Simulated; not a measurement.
# Infrared spectrum of AlP from first principles

AlP (space group F4̄3m, No. 216), a = 5.507 Å. Zone-centre modes computed with PBE by linear response (a plane-wave cutoff of 420 eV and 8 × 8 × 8 k-points), at the computed lattice constants. Each line is drawn with a width of 6 cm⁻¹, chosen for the plot; the lines are those of transverse modes, and the longitudinal ones of polar modes lie higher.

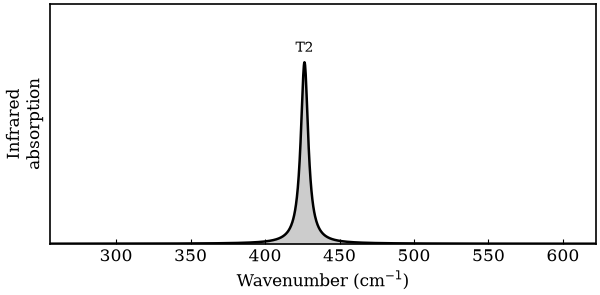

With two atoms in the primitive cell there are 3 optical modes. The two transverse ones lie at 426.5 cm⁻¹; the longitudinal one is lifted by its electric field. The vibrations raise the dielectric constant from 8.12 (electrons alone) to 10.38. By the Lyddane–Sachs–Teller relation the longitudinal partner of the single infrared mode then lies at 482 cm⁻¹.

Run time: 5.7 s on 4 threads of Arm Neoverse V2, shared host (DFPT phonons, PBE, AlP, 2 atoms, k-mesh 8×8×8, cutoff 420 eV).
